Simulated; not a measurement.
## Nb$_{2}$O$_{5}$: single-point calculation

Nb$_{2}$O$_{5}$ (C2/m, 7 atoms in the cell), computed with DFT PBEsol, scalar-relativistic, plane waves, PAW, no spin polarisation.

The structure derives from a Materials Project entry. Figures and captions count atoms from 1; the log counts them from 0 in places.

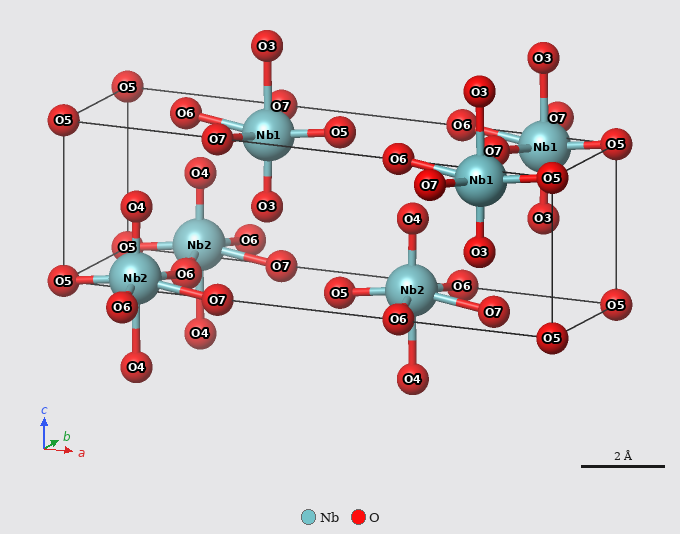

Figure 1. The input geometry (ball-and-stick view of the cell 2 times as large as that of the calculation, set on its symmetry axes, seen slightly off an axis; bonded neighbours outside the cell are drawn too; atoms are numbered from 1 in the order of the input). An atom can appear more than once, as a periodic image. Near neighbours in the periodic cell (some may lie outside the picture): Nb has 6 O at 1.80 to 2.22 Å; O has 2 Nb at 1.80 to 2.22 Å; O has 3 Nb at 2.01 to 2.21 Å.

### Input
```yaml
crystal:
  lattice:
    - [6.50374274, -1.9294121456, 0.0]
    - [6.50374274, 1.9294121456, 0.0]
    - [-0.0588419204, 0.0, 4.0181868313]
  atoms:
    - { symbol: Nb, position: [0.85347898, 0.85347898, 0.93193928] }
    - { symbol: Nb, position: [0.14652102, 0.14652102, 0.06806072] }
    - { symbol: O, position: [0.850962, 0.850962, 0.48437345] }
    - { symbol: O, position: [0.149038, 0.149038, 0.51562655] }
    - { symbol: O, position: [0.0, 0.0, 0.0] }
    - { symbol: O, position: [0.68510162, 0.68510162, 0.00543203] }
    - { symbol: O, position: [0.31489838, 0.31489838, 0.99456797] }
basis:
  ecutwfc: 420
kpoints:
  mp_grid: { grid: [6, 6, 4] }
hamiltonian:
  xc: pbesol
scf:
  occupations: { method: gaussian, width: 0.1 }
output:
  forces: true
  stress: true
  eigenvalues: true
```

Hardware: 2 threads of AMD EPYC (Zen 5), 32 GiB of memory available, shared host.

Launched with:
```bash
dft run input.yaml --threads 2 --pin off --max-ram 5120MiB --backend cpu --events-out ev --progress --plain --runs-dir out
```

### Output
```
Engine: dft, x86_64-unknown-linux-gnu
Pseudopotentials: kind: paw
Pseudopotential: Nb, paw, valence charge 13, recommended cutoff 420 eV (normal), Nb.paw
Pseudopotential: O, paw, valence charge 6, recommended cutoff 420 eV (normal), O.paw
Functional definition: PBEsol
  exchange = pbesol_x
  correlation = pbesol_c
Crystal: 7 atoms, lattice volume = 100.844 Å³
Basis set: ecut = 420 eV, 1981 PW (Γ), exchange–correlation on 96×96×54 points (8 copies of the dense FFT grid, shifted against one another)
Bands: 35, of which v1, the nominal top of the filled ones, is band 28 counted from 1 (27 counted from 0)
Symmetry: 4 space group operations
Space group: C2/m (ITA 12), of the structure as read, at distance tolerance 4.7e-5 Å
k-points: 47 of 144
Non-local potential: Nb, projectors of the file, l = 0: 3, l = 1: 2, l = 2: 2, l = 3: 1
Non-local potential: O, projectors of the file, l = 0: 2, l = 1: 2, l = 2: 1
PAW form: soft (Blöchl's): semilocal exchange-correlation on the pseudo side does not see the compensation charge
PAW frozen core: Nb, regenerated for the run's functional, and the local potential with it (the file was generated under x = pbe(κ = 0.804, μ = 0.2195149727645171), c = pbe(β = 0.06672455060314922))
PAW frozen core: O, regenerated for the run's functional, and the local potential with it (the file was generated under x = pbe(κ = 0.804, μ = 0.2195149727645171), c = pbe(β = 0.06672455060314922))
PAW one-centre angular grid: Nb, 590 points (default); XC on 64 Gauss nodes
PAW one-centre angular grid: O, 110 points (default); XC on 64 Gauss nodes
Initial density: superposition of atomic densities (neutral atoms: chi_scale 0, normalization atom), corrected by the library's trained network
Initial wavefunctions: pseudopotential atomic-orbital guess
Functional: x = pbesol(κ = 0.804, μ = 0.12345679012345678), c = pbesol(β = 0.046)
SCF iter   1: F=—  HF=-11801.179495 eV  |F-HF|=—  |Δ(HF+E_count)|=         —  Δρ=1.74e-2  dr2=2.67e-1  ethr=1.77e-3  ⟨swp⟩=6.1  Hψ=6665  notcnv=0
preconditioner: auto → Resta (q_TF=auto, 2.474 Å⁻¹)  ε∞=6.1  [insulator: Δε(μ)=1.916 eV  Ē_g=10.337 eV  σ=0.100 eV  W_gap=1.00  n_scr=28 (ndim 8)  ℏωp=23.4 eV  f_vac=0.167  D(μ)=0.00/eV (n_scr^D=0)  ε∞_Penn≈6.1]
SCF iter   2: F=—  HF=-11801.134138 eV  |F-HF|=—  |Δ(HF+E_count)|=   4.54e-2  Δρ=6.85e-3  dr2=4.60e-2  ethr=4.77e-4  ⟨swp⟩=2.0  Hψ=2992  notcnv=0  defer=61
SCF iter   3: F=—  HF=-11801.126073 eV  |F-HF|=—  |Δ(HF+E_count)|=   8.07e-3  Δρ=1.79e-3  dr2=2.48e-3  ethr=8.22e-5  ⟨swp⟩=2.0  Hψ=2348  notcnv=0  defer=14
automatic band count: iteration 3 solves 34 bands in place of 35: the levels show a gap, and the empty bands left out lie too high to hold charge; the band table lists the bands solved (type scf.n_extra_bands for more)
SCF iter   4: F=—  HF=-11801.126243 eV  |F-HF|=—  |Δ(HF+E_count)|=   1.70e-4  Δρ=8.71e-4  dr2=6.91e-4  ethr=4.42e-6  ⟨swp⟩=2.0  Hψ=2785  notcnv=0  defer=14
SCF iter   5: F=—  HF=-11801.126173 eV  |F-HF|=—  |Δ(HF+E_count)|=   7.04e-5  Δρ=2.45e-4  dr2=5.09e-5  ethr=1.23e-6  ⟨swp⟩=2.0  Hψ=2436  notcnv=0  defer=14
SCF iter   6: F=—  HF=-11801.126026 eV  |F-HF|=—  |Δ(HF+E_count)|=   1.47e-4  Δρ=1.06e-4  dr2=1.29e-5  ethr=9.08e-8  ⟨swp⟩=2.0  Hψ=2377  notcnv=0  defer=14
SCF iter   7: F=—  HF=-11801.126026 eV  |F-HF|=—  |Δ(HF+E_count)|=   1.47e-8  Δρ=4.83e-5  dr2=3.13e-6  ethr=2.30e-8  ⟨swp⟩=2.0  Hψ=2326  notcnv=0  defer=14
SCF iter   8: F=—  HF=-11801.126026 eV  |F-HF|=—  |Δ(HF+E_count)|=   7.18e-7  Δρ=1.87e-5  dr2=4.37e-7  ethr=5.59e-9  ⟨swp⟩=2.0  Hψ=2322  notcnv=0  defer=14
SCF iter   9: F=-11801.126027 eV  HF=-11801.126027 eV  |F-HF|=7.94e-8  |Δ(HF+E_count)|=   3.83e-7  Δρ=5.44e-6  dr2=4.29e-8  ethr=1.79e-10  ⟨swp⟩=5.9  Hψ=5635  notcnv=0
SCF 1 converged in 9 iterations: F = -11801.126027 eV  dr2 = 4.29e-8
  greatest PAW one-centre occupation: 0.998 electrons in one spin orbital (limit 2), on the Nb atom at site 1 (counted from 0), in its partial waves of l = 0
SCF converged after 9 iterations
Free energy (F): -11801.126027 eV
Harris-Foulkes:  -11801.126027 eV  (|F-HF|=7.94e-8)
Internal energy: -11801.126027 eV  (E = F + TS)
E sigma→0 (E₀):  -11801.126027 eV
Fermi energy:    6.976487 eV
--- Per-component energies (eV) ---
  E_band       = -504.055668
  E_kinetic    = 1652.465437
  E_local      = -4765.688849  (includes V_loc(G=0)·N_el)
  E_nonlocal   = 473.924648
  E_hartree    = 1706.524490
  E_xc         = -709.128517
  E_vxc        = -886.711982  (∫ρ·V_xc dr)
  E_paw        = -6793.214184  (= ΣΔE_a)
  E_vpaw       = -391.110814  (= ΣTr[D̂ρ^β])
  E_aug_tail   = 0.012169  (compensation charges beyond the density's cutoff)
  E_ewald      = -3366.575079
  E_core_change = 0.553857  (= ΣΔE_core)
  E_smearing   = -0.000000  (= −TS)
  E_closure    = 0.000000  (closes the sum)
  Σ components = -11801.126027   (vs F -11801.126027, Δ=0.00e0)
--- Forces (eV/Å), atoms counted from 1 ---
  atom   1  Nb     0.00308160     0.00000000    -0.33266875
  atom   2  Nb    -0.00308160     0.00000000     0.33266875
  atom   3  O      0.02387108     0.00000000     0.62480105
  atom   4  O     -0.02387108     0.00000000    -0.62480105
  atom   5  O      0.00000000     0.00000000     0.00000000
  atom   6  O      0.01017983     0.00000000     0.07163800
  atom   7  O     -0.01017983     0.00000000    -0.07163800
  max |Σ_I F_I| component: 9.71e-17 eV/Å
--- Stress (GPa, compression-positive) ---
       -6.565595       0.000000       0.029162
        0.000000      -6.001064       0.000000
        0.029162       0.000000      -7.699981
  P = ⅓ Tr σ = -6.7555 GPa (-67.555 kbar)
--- Band table (eV; the first three rows and the last of 47) ---
  k-point 0: bands = ["-48.8150", "-48.7941", "-25.2026", "-25.0087", "-24.9954", "-24.9714", "-24.9042", "-24.8968", "-11.7256", "-11.1223", "-10.4683", "-10.3917", "-10.3487", "1.3628", "1.3968", "1.5297", "3.0923", "3.1374", "3.6105", "3.8650", "4.0095", "4.1502", "4.4646", "4.5002", "4.7530", "4.8583", "4.9971", "5.1737", "8.2877", "8.6240", "8.9242", "10.1571", "10.3154", "10.9583"]
  k-point 1: bands = ["-48.8140", "-48.7933", "-25.2001", "-25.0670", "-25.0515", "-24.9692", "-24.9022", "-24.8968", "-11.6753", "-11.1073", "-10.4434", "-9.9685", "-9.8597", "1.2827", "1.3693", "1.4406", "2.1213", "2.4063", "2.8450", "3.1074", "3.5472", "3.8491", "4.1281", "4.2701", "4.4138", "4.6851", "4.6888", "5.3243", "8.9824", "9.5608", "9.8485", "10.6257", "10.6400", "11.0027"]
  k-point 2: bands = ["-48.8131", "-48.7925", "-25.1982", "-25.1247", "-25.1062", "-24.9670", "-24.9003", "-24.8959", "-11.6397", "-11.0961", "-10.4355", "-9.4423", "-9.2987", "0.6967", "1.0731", "1.3369", "1.4459", "1.4788", "2.0011", "2.9398", "3.3135", "3.7748", "3.7801", "3.9230", "4.1578", "4.6390", "4.7318", "5.7241", "9.3822", "10.3626", "10.7068", "11.1493", "11.1893", "11.3601"]
  k-point 46: bands = ["-48.8113", "-48.7943", "-25.1327", "-25.1312", "-25.0688", "-24.9970", "-24.9708", "-24.8964", "-11.5080", "-11.1296", "-10.5280", "-9.4283", "-9.3133", "0.5382", "0.8899", "1.0148", "1.2068", "2.0926", "2.3905", "2.9520", "3.3568", "3.4939", "3.5798", "4.2732", "4.4153", "4.4756", "4.8959", "5.7779", "9.1472", "10.3884", "10.5636", "10.9354", "11.0523", "11.4571"]
```

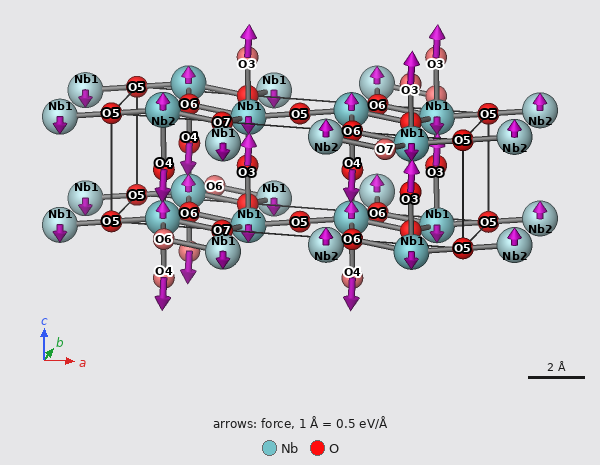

Figure 2. Forces on the atoms as pink arrows (ball-and-stick view of the cell 2 times as large as that of the calculation, set on its symmetry axes, seen slightly off an axis; neighbours outside the cell are drawn fainter; atoms are numbered from 1 in the order of the input). The largest act on O3, O4 (0.63 eV/Å); Nb1, Nb2 (0.33 eV/Å). The geometry is not a stationary point of this energy.

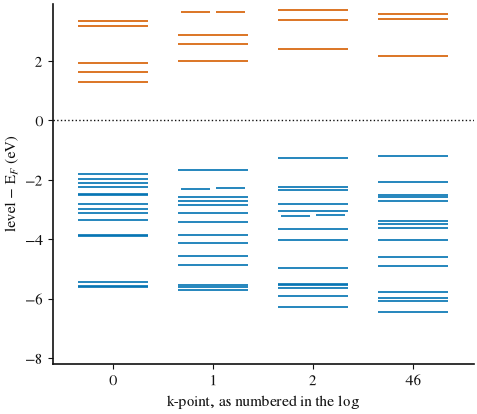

Figure 3. Kohn–Sham levels near the Fermi level (dotted) at the few k-points that the log prints; levels within 0.02 eV of each other stand side by side. Among these points the highest filled and lowest empty levels are 2.51 eV apart; the gap on the full mesh, 2.14 eV, has an edge at a point that isn't printed.

### Results in brief

```json
{"quantity": "outcome", "value": "converged"}
{"quantity": "space group (tolerance 0.01 Å)", "value": "C2/m (12)"}
{"quantity": "electrons treated", "value": "56"}
{"quantity": "free energy", "value": "−11801.1260 eV"}
{"quantity": "Fermi energy", "value": "6.976 eV"}
{"quantity": "gap on the k-point mesh", "value": "2.14 eV"}
{"quantity": "pressure", "value": "−6.76 GPa"}
{"quantity": "largest force (length of the vector)", "value": "0.625 eV/Å"}
{"quantity": "wall time", "value": "1.6 s (CPU time 3 s)"}
{"quantity": "peak memory", "value": "0.51 GiB"}
```

The cell is under a tension of 6.8 GPa at this level, so it is not at its equilibrium volume.
